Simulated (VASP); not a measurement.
# Vibrational modes of GeS

GeS, orthorhombic, space group Pnma (No. 62), a = 10.781 Å, b = 3.670 Å and c = 4.426 Å. Drawn are three of the zone-centre modes. The arrows give direction and relative size of each atom's displacement. Modes computed with PBE in VASP (2 × 6 × 6 k-points), at the computed lattice constants.

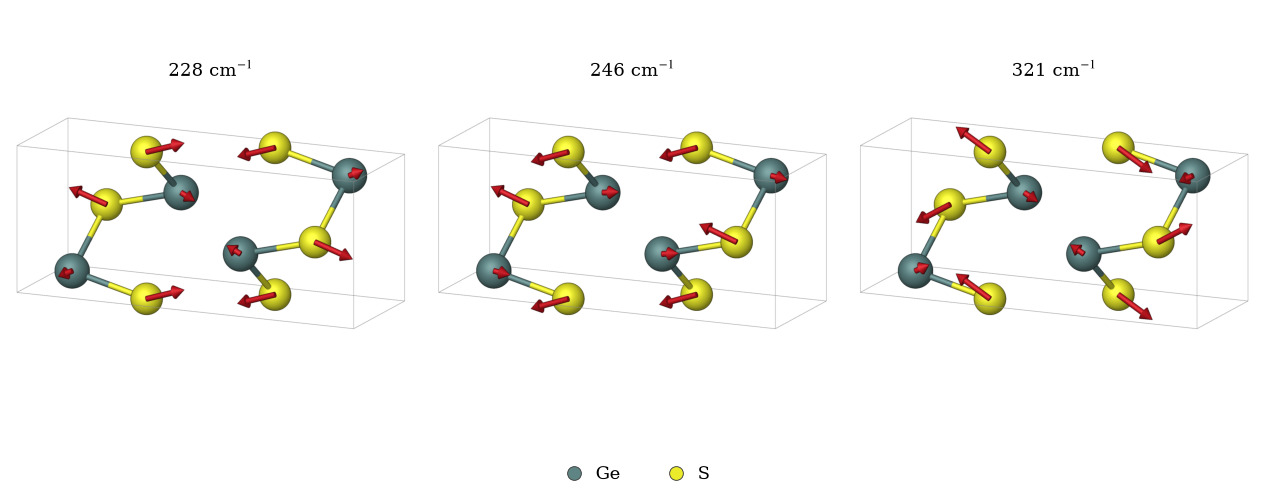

The mode at 228 cm⁻¹: S has 74 % of the kinetic energy. The mode at 246 cm⁻¹: S has 71 % of the kinetic energy. The mode at 321 cm⁻¹: S has 73 % of the kinetic energy.

Its layers are held together partly by dispersion forces, which PBE leaves out, so spacings and soft modes between them are uncertain.

Run time: 4.1 min on 8 MPI ranks of Intel Xeon 6975P-C (Granite Rapids), shared host (VASP, finite displacements, PBE, GeS, 8 atoms, k-mesh 2×6×6, cutoff 450 eV).
